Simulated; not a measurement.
# NH4+ (triplet): correlated methods under varied settings

Aim: run NH4+ (triplet) at one geometry under a spread of methods and options, and see what each costs and gives.

Method: the settings change from run to run; program: unnamed code, Gaussian basis.

13 further runs of the same task are left out: 6 that didn't finish, 7 set aside as unsound or not needed.

### 1 The system

The geometry is a PBE0/def2-TZVP stationary point (not a proven minimum) of the parent state, kept for this charge and spin.

5 atoms, charge 1, spin multiplicity 3.

Atoms are counted from 1 here; the program's logs count them from 0.

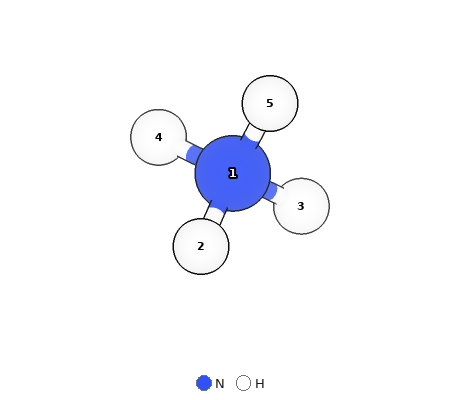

The structure; nitrogen blue, hydrogen white; atoms are numbered from 1 in the order of the file.

### 2 CCSD(T)/cc-pVDZ

Input file in.yaml:

```yaml
crystal:
  periodic: [false, false, false]
  atoms:
    - {symbol: N, position_ang: [0.000000, 0.000000, 0.000000]}
    - {symbol: H, position_ang: [0.590343, 0.592302, 0.590214]}
    - {symbol: H, position_ang: [-0.592921, -0.588246, 0.591684]}
    - {symbol: H, position_ang: [-0.588983, 0.589598, -0.594267]}
    - {symbol: H, position_ang: [0.591561, -0.593654, -0.587631]}
basis:
  gaussian: {orbitals: cc-pVDZ}
total_charge: 1
magnetization: {spin_polarized: true, initial_magnetization: 2}
hamiltonian: {xc: {name: PBE}}
correlation: {method: ccsd_t, electrons: valence}
```

On the command line:

```bash
$ dft run in.yaml --threads 1 --pin off --events-out ev --progress --plain --max-ram 2176MiB
```

The log of the run:

```text
Functional definition: PBE
  name "PBE"
  cite "Perdew, Burke & Ernzerhof, Phys. Rev. Lett. 77, 3865 (1996) doi:10.1103/PhysRevLett.77.3865"
  parent pbe
  parameter kappa = 0.804
  parameter beta = 0.06672455060314922
  exchange = pbe_x(kappa = kappa, mu = beta*pi^2/3)
  correlation = pbe_c(beta = beta)
304 factors; integrals over basis functions are off by at most 1.3e-3 eV
mean field evaluation 1: about -1523.7836 eV, gradient 4.5e1 eV
mean field evaluation 2: about -1523.7764 eV, gradient 4.5e1 eV
mean field evaluation 4: about -1531.1314 eV, gradient 8.5e0 eV
mean field evaluation 8: about -1531.8020 eV, gradient 2.3e-1 eV
mean field evaluation 16: about -1531.8018 eV, gradient 2.4e-4 eV
mean field evaluation 32: about -1531.8018 eV, gradient 4.4e-3 eV
mean field evaluation 64: about -1529.5809 eV, gradient 6.9e0 eV
mean field evaluation 96: about -1531.8747 eV, gradient 1.2e-1 eV
mean field evaluation 128: about -1531.8164 eV, gradient 5.3e-2 eV
mean field evaluation 160: about -1519.7952 eV, gradient 4.8e1 eV
mean field -1531.87658657 eV, -56.2954262131 hartree, gradient 3.6e-6 eV, S^2 2.001774; 12 other end points of the search recorded, 0 dependent functions left out
1 core orbitals not correlated: weight in the atoms' cores, before any rotation towards them, 1.000 or more for the frozen orbitals, at most 0.000 for the correlated occupied ones
reference -1524.17314549 eV, -56.0123299751 hartree; 5, 3 occupied and 28, 30 virtual orbitals, 304 factors
second order -4.59721411 eV of doubles, -0.18447750 eV of singles
cycle   1  -5.12491732 eV  change   -3.4e-1 eV  update   3.8e-2
cycle   2  -5.25728403 eV  change   -1.3e-1 eV  update   1.7e-2
cycle   3  -5.26971239 eV  change   -1.2e-2 eV  update   8.5e-3
cycle   4  -5.27207977 eV  change   -2.4e-3 eV  update   5.2e-3
cycle   5  -5.27180835 eV  change    2.7e-4 eV  update   2.3e-3
cycle   6  -5.27230158 eV  change   -4.9e-4 eV  update   9.9e-4
cycle   7  -5.27226882 eV  change    3.3e-5 eV  update   6.7e-4
cycle   8  -5.27239681 eV  change   -1.3e-4 eV  update   5.3e-4
cycle   9  -5.27255322 eV  change   -1.6e-4 eV  update   3.0e-4
cycle  10  -5.27259316 eV  change   -4.0e-5 eV  update   8.5e-5
cycle  11  -5.27260529 eV  change   -1.2e-5 eV  update   2.8e-5
cycle  12  -5.27261871 eV  change   -1.3e-5 eV  update   7.9e-6
cycle  13  -5.27262454 eV  change   -5.8e-6 eV  update   2.2e-6
perturbative correction -0.12131161 eV, -0.0044581194 hartree
Total energy: -1529.56708164 eV, -56.2105534725 hartree
```

Run time: 3.2 s. Hardware: 1 thread of Intel Xeon 6975P-C, shared host.

From the report: ⟨S²⟩ of the determinant 2.002 (pure triplet: 2.00); correlation -5.3939 eV; T1 0.027; largest double amplitude 0.06. The orbitals are Kohn-Sham ones, so correlation energy and T1 don't compare with those on Hartree-Fock orbitals.

### 3 BCCD(T) on ROHF/def2-SVP

in.yaml: that of step 2 with these lines changed.

```diff
@@ -9,6 +9,5 @@
 basis:
-  gaussian: {orbitals: cc-pVDZ}
+  gaussian: {orbitals: def2-SVP}
 total_charge: 1
-magnetization: {spin_polarized: true, initial_magnetization: 2}
-hamiltonian: {xc: {name: PBE}}
-correlation: {method: ccsd_t, electrons: valence}
+magnetization: {spin_polarized: false, initial_magnetization: 2}
+correlation: {method: bccd_t, electrons: valence}
```

Same command.

The log of the run:

```text
Functional definition: HF
  name "HF"
  cite "Fock, Z. Phys. 61, 126 (1930) doi:10.1007/BF01340294"
  parent pbe
  exchange = exact_x
  correlation = 0
352 factors; integrals over basis functions are off by at most 8.8e-4 eV
mean field evaluation 1: about -1521.0667 eV, gradient 2.3e1 eV
mean field evaluation 2: about -1521.0668 eV, gradient 2.3e1 eV
mean field evaluation 4: about -1522.5514 eV, gradient 1.9e0 eV
mean field evaluation 8: about -1522.6010 eV, gradient 1.2e-1 eV
mean field evaluation 16: about -1522.6012 eV, gradient 5.4e-5 eV
mean field evaluation 32: about -1522.3129 eV, gradient 9.5e0 eV
mean field evaluation 64: about -1522.6012 eV, gradient 2.4e-6 eV
mean field evaluation 96: about -1522.3853 eV, gradient 1.7e-6 eV
mean field evaluation 128: about -1522.3853 eV, gradient 2.7e-6 eV
mean field evaluation 160: about -1522.4838 eV, gradient 2.0e0 eV
mean field evaluation 192: about -1520.7889 eV, gradient 5.6e0 eV
mean field evaluation 224: about -1520.0191 eV, gradient 4.7e0 eV
mean field evaluation 256: about -1522.6012 eV, gradient 7.5e-4 eV
mean field evaluation 288: about -1520.5326 eV, gradient 5.1e-1 eV
mean field evaluation 320: about -1520.1900 eV, gradient 4.1e0 eV
mean field evaluation 352: about -1519.8468 eV, gradient 8.9e-4 eV
mean field evaluation 384: about -1521.0846 eV, gradient 8.1e0 eV
mean field evaluation 416: about -1520.3111 eV, gradient 4.0e-3 eV
mean field evaluation 448: about -1519.8492 eV, gradient 5.6e-2 eV
mean field evaluation 480: about -1522.6012 eV, gradient 2.7e-2 eV
mean field evaluation 512: about -1520.2483 eV, gradient 3.3e0 eV
mean field evaluation 544: about -1522.5997 eV, gradient 2.7e-1 eV
mean field evaluation 576: about -1521.1666 eV, gradient 2.1e-4 eV
mean field evaluation 608: about -1521.3329 eV, gradient 6.9e0 eV
mean field evaluation 640: about -1519.8468 eV, gradient 9.2e-4 eV
mean field -1523.05631504 eV, -55.9712872130 hartree, gradient 1.2e-6 eV, S^2 2.000000; 21 other end points of the search recorded, 0 dependent functions left out
mean field evaluation 672: about -1522.7346 eV, gradient 1.4e-3 eV
mean field evaluation 704: about -1522.7343 eV, gradient 2.9e-4 eV
determinant -1523.05631504 eV, -55.9712872130 hartree, with singles and doubles -1528.06021681 eV, -56.1551772115 hartree
determinant -1522.60124963 eV, -55.9545638676 hartree, with singles and doubles -1527.98169236 eV, -56.1522914912 hartree
determinant -1522.38530881 eV, -55.9466281891 hartree, with singles and doubles -1527.88286928 eV, -56.1486598098 hartree
determinant -1521.16661078 eV, -55.9018418624 hartree, with singles and doubles -1526.97271511 eV, -56.1152122609 hartree
determinant -1520.52709560 eV, -55.8783401131 hartree, with singles and doubles -1526.65248961 eV, -56.1034441908 hartree
determinant -1520.31110415 eV, -55.8704025738 hartree, with singles and doubles -1526.22496964 eV, -56.0877331220 hartree
determinant -1520.21067945 eV, -55.8667120340 hartree, with singles and doubles -1525.43931811 eV, -56.0588609605 hartree
determinant -1520.20762737 eV, -55.8665998722 hartree, with singles and doubles -1525.46543232 eV, -56.0598206403 hartree
determinant -1519.84682572 eV, -55.8533406559 hartree, with singles and doubles -1525.02730300 eV, -56.0437196847 hartree
determinant -1523.05631504 eV, -55.9712872130 hartree, with singles and doubles -1528.06586088 eV, -56.1553846270 hartree
determinant -1522.60124963 eV, -55.9545638676 hartree, with singles and doubles -1527.98361109 eV, -56.1523620031 hartree
determinant -1522.38530881 eV, -55.9466281891 hartree, with singles and doubles -1527.88381803 eV, -56.1486946758 hartree
1 core orbitals not correlated: weight in the atoms' cores, before any rotation towards them, 1.000 or more for the frozen orbitals, at most 0.000 for the correlated occupied ones
reference -1523.05631504 eV, -55.9712872130 hartree; 5, 3 occupied and 28, 30 virtual orbitals, 352 factors
second order -4.33688588 eV of doubles, -0.06726660 eV of singles
cycle   1  -5.01087232 eV  change   -1.3e-3 eV  update   1.1e-2
cycle   2  -5.00819161 eV  change    2.7e-3 eV  update   3.3e-3
cycle   3  -5.00566076 eV  change    2.5e-3 eV  update   1.8e-3
cycle   4  -5.00543348 eV  change    2.3e-4 eV  update   8.7e-4
cycle   5  -5.00563313 eV  change   -2.0e-4 eV  update   4.9e-4
cycle   6  -5.00560136 eV  change    3.2e-5 eV  update   3.1e-4
cycle   7  -5.00555951 eV  change    4.2e-5 eV  update   1.5e-4
cycle   8  -5.00554382 eV  change    1.6e-5 eV  update   5.0e-5
cycle   9  -5.00553497 eV  change    8.9e-6 eV  update   3.0e-5
cycle  10  -5.00554401 eV  change   -9.0e-6 eV  update   2.2e-5
cycle  11  -5.00556063 eV  change   -1.7e-5 eV  update   1.5e-5
cycle  12  -5.00556583 eV  change   -5.2e-6 eV  update   4.9e-6
perturbative correction -0.11605243 eV, -0.0042648480 hartree
Total energy: -1528.17793329 eV, -56.1595032122 hartree
```

It took 2.5 s on 1 thread of Intel Xeon 6975P-C, shared host.

From the report: correlation -5.1216 eV; largest double amplitude 0.06.

### 4 BCCD on UHF/def2-mTZVP

in.yaml: that of step 3 with these lines changed.

```diff
@@ -9,5 +9,7 @@
 basis:
-  gaussian: {orbitals: def2-SVP}
+  gaussian: {orbitals: def2-mTZVP}
 total_charge: 1
-magnetization: {spin_polarized: false, initial_magnetization: 2}
-correlation: {method: bccd_t, electrons: valence}
+magnetization: {spin_polarized: true, initial_magnetization: 2}
+correlation: {method: bccd, electrons: outside_noble_gas}
+accuracy: high
+scf: {omitted_lower_state_checks: [cluster_reference]}
```

The command is unchanged.

The log of the run:

```text
Functional definition: HF
  name "HF"
  cite "Fock, Z. Phys. 61, 126 (1930) doi:10.1007/BF01340294"
  parent pbe
  exchange = exact_x
  correlation = 0
these checks for a lower state are left out or cut short: cluster_reference
594 factors; integrals over basis functions are off by at most 1.3e-8 eV
mean field evaluation 1: about -1522.2358 eV, gradient 2.3e1 eV
mean field evaluation 2: about -1522.2372 eV, gradient 2.3e1 eV
mean field evaluation 4: about -1524.4831 eV, gradient 1.9e0 eV
mean field evaluation 8: about -1524.5597 eV, gradient 2.3e-1 eV
mean field evaluation 16: about -1524.5639 eV, gradient 3.0e-4 eV
mean field evaluation 32: about -1524.9132 eV, gradient 1.6e0 eV
mean field evaluation 64: about -1524.3488 eV, gradient 1.6e-1 eV
mean field evaluation 96: about -1524.9380 eV, gradient 1.5e-4 eV
mean field evaluation 128: about -1524.9381 eV, gradient 1.2e-1 eV
mean field -1524.93799360 eV, -56.0404376246 hartree, gradient 1.7e-8 eV, S^2 2.006219; 11 other end points of the search recorded, 0 dependent functions left out
1 core orbitals not correlated: weight in the atoms' cores, before any rotation towards them, 1.000 or more for the frozen orbitals, at most 0.000 for the correlated occupied ones
reference -1524.93799360 eV, -56.0404376246 hartree; 5, 3 occupied and 25, 27 virtual orbitals, 594 factors
second order -4.14032492 eV of doubles, -0.00000000 eV of singles
cycle   1  -4.51264490 eV  change   -3.7e-1 eV  update   4.6e-2
cycle   2  -4.67304855 eV  change   -1.6e-1 eV  update   2.7e-2
cycle   3  -4.70067338 eV  change   -2.8e-2 eV  update   1.8e-2
cycle   4  -4.70824800 eV  change   -7.6e-3 eV  update   1.3e-2
cycle   5  -4.70185991 eV  change    6.4e-3 eV  update   6.9e-3
cycle   6  -4.70422796 eV  change   -2.4e-3 eV  update   4.0e-3
cycle   7  -4.70407625 eV  change    1.5e-4 eV  update   2.4e-3
cycle   8  -4.70702914 eV  change   -3.0e-3 eV  update   1.7e-3
cycle   9  -4.70712871 eV  change   -1.0e-4 eV  update   8.3e-4
cycle  10  -4.70711441 eV  change    1.4e-5 eV  update   2.4e-4
cycle  11  -4.70737627 eV  change   -2.6e-4 eV  update   7.0e-5
cycle  12  -4.70736898 eV  change    7.3e-6 eV  update   2.7e-5
cycle  13  -4.70736036 eV  change    8.6e-6 eV  update   1.2e-5
cycle  14  -4.70736800 eV  change   -7.6e-6 eV  update   4.2e-6
cycle  15  -4.70736658 eV  change    1.4e-6 eV  update   1.8e-6
cycle  16  -4.70736540 eV  change    1.2e-6 eV  update   7.6e-7
cycle  17  -4.70736558 eV  change   -1.8e-7 eV  update   3.3e-7
cycle  18  -4.70736568 eV  change   -9.3e-8 eV  update   1.5e-7
cycle  19  -4.70736577 eV  change   -9.6e-8 eV  update   7.0e-8
cycle  20  -4.70736578 eV  change   -4.2e-9 eV  update   3.8e-8
cycle  21  -4.70736579 eV  change   -1.1e-8 eV  update   2.8e-8
cycle  22  -4.70736562 eV  change    1.7e-7 eV  update   6.5e-8
cycle  23  -4.70736560 eV  change    1.9e-8 eV  update   3.0e-8
cycle  24  -4.70736558 eV  change    2.2e-8 eV  update   2.3e-8
cycle  25  -4.70736557 eV  change    1.0e-8 eV  update   2.1e-8
cycle  26  -4.70736556 eV  change    6.3e-9 eV  update   1.8e-8
cycle  27  -4.70736556 eV  change    3.6e-9 eV  update   1.5e-8
cycle  28  -4.70736556 eV  change    4.0e-9 eV  update   1.3e-8
cycle  29  -4.70736556 eV  change   -1.3e-9 eV  update   1.1e-8
cycle  30  -4.70736557 eV  change   -7.5e-9 eV  update   7.9e-9
cycle  31  -4.70736557 eV  change  -8.0e-10 eV  update   2.8e-9
cycle  32  -4.70736557 eV  change  -3.2e-10 eV  update   1.2e-9
cycle  33  -4.70736557 eV  change  -3.1e-10 eV  update  6.9e-10
Total energy: -1529.64535916 eV, -56.2134301184 hartree
Checks for a lower state left out: cluster_reference
```

Run time: 1.1 s. Hardware: 1 thread of Intel Xeon 6975P-C, shared host.

From the report: ⟨S²⟩ of the determinant 2.006 (pure triplet: 2.00); correlation -4.7074 eV; largest double amplitude 0.06.

(Continued in part 2 of 2.)
